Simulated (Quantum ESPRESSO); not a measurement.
# Neighbours in LaBi, shell by shell

LaBi (space group Fm3̄m, No. 225); a = 6.607 Å. Cell and atoms were relaxed with vdW-DF2 in Quantum ESPRESSO.

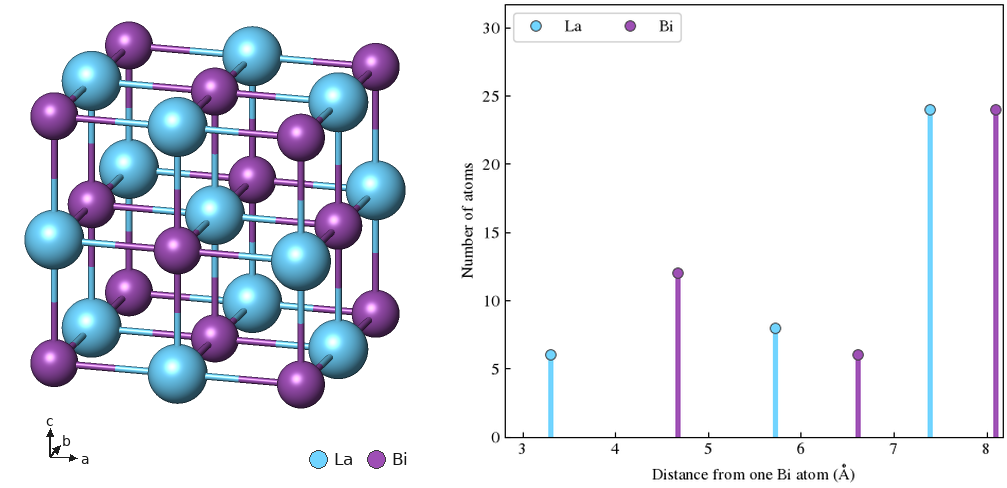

Counting outward from one Bi, the atoms come in shells: 6 La at 3.30 Å, 12 Bi at 4.67 Å, 8 La at 5.72 Å and 6 Bi at 6.61 Å. A pair distribution function has its peaks at these distances, each broadened by the atoms' motion. The nearest other Bi atoms lie 4.67 Å away, 1.41 times as far as the first shell.

```
distance (Å)  element  atoms
       3.304       La      6
       4.672       Bi     12
       5.722       La      8
       6.607       Bi      6
       7.387       La     24
       8.092       Bi     24
```

Measured cost: 1.8 min on 4 MPI ranks of Arm Neoverse V2, shared host (Quantum ESPRESSO's pw.x, cell relaxation, rev-vdW-DF2, LaBi, 2 atoms, k-mesh 8×8×8, cutoff 612.3 eV).

[This study's Quantum ESPRESSO runs used version 7.5.]
